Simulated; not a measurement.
# Quasi-harmonic free energies of BeS

BeS (space group F4̄3m, No. 216). Phonons at six volumes (LDA) give the vibrational free energy that is added to the static energy. Triangles mark the minima; the curves are shifted so that they don't overlap.

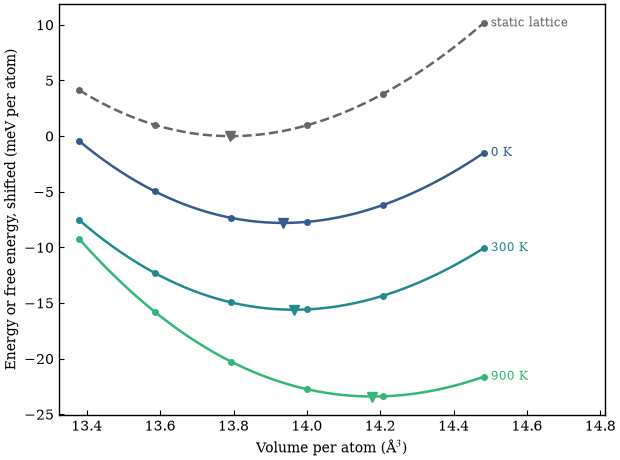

Zero-point vibrations alone move the best volume from 13.79 to 13.94 Å³ per atom, by 1.04 %. At 900 K the minimum lies at 14.18 Å³, 1.7 % above that at 0 K. Where phonons soften on expansion, a larger volume gains entropy, and with temperature that outweighs the elastic cost.

Values given without a source come from calculations.

Cost of the run (DFPT phonons, LDA, BeS, 2 atoms, k-mesh 8×8×8, cutoff 420 eV, q-mesh 4×4×4): 17 s of wall time on 4 threads of Arm Neoverse V2, shared host.
